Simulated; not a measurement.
# Li₂VSiO₅: which moments are parallel?

Li₂VSiO₅, tetragonal, space group P4/nmm (No. 129). Collinear spins, PBEsol+U. Red arrows stand for moments up, blue ones for moments down; the arrows' direction in space is only a way to draw them. Other atoms are drawn small. Thin lines mark a cell that repeats in the calculation.

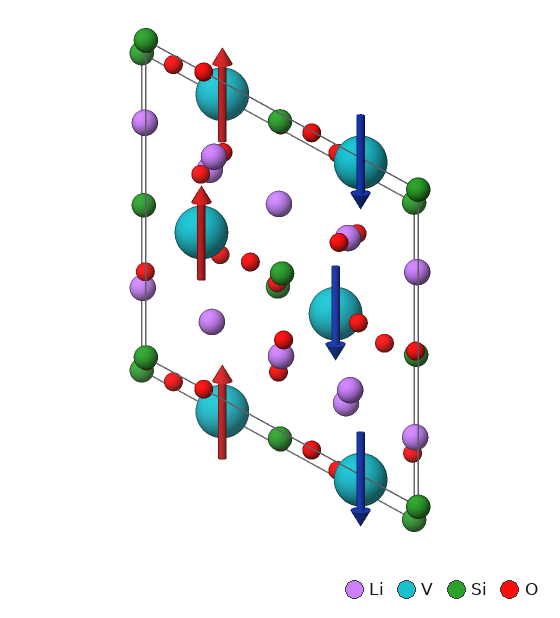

The V atoms carry 0.69 μB each, as the program attributes them to the atoms. Counted once each, as many moments point up as down, so the order is antiferromagnetic; the picture shows some atoms more than once. Seen from any one V atom, both V at 4.45 Å are antiparallel; of the 4 V at 4.56 Å, 2 are parallel and 2 antiparallel; of the 4 V at 5.81 Å, 2 are parallel and 2 antiparallel. Whether this order is the lowest in energy takes runs of other orders to tell.

Measured cost: 5.8 s on 1 × NVIDIA GB200 with 32 threads of Arm Neoverse V2, shared host (SCF, PBEsol+U, spin-polarised, Li2VSiO5, 36 atoms, k-mesh 5×5×5, cutoff 420 eV).
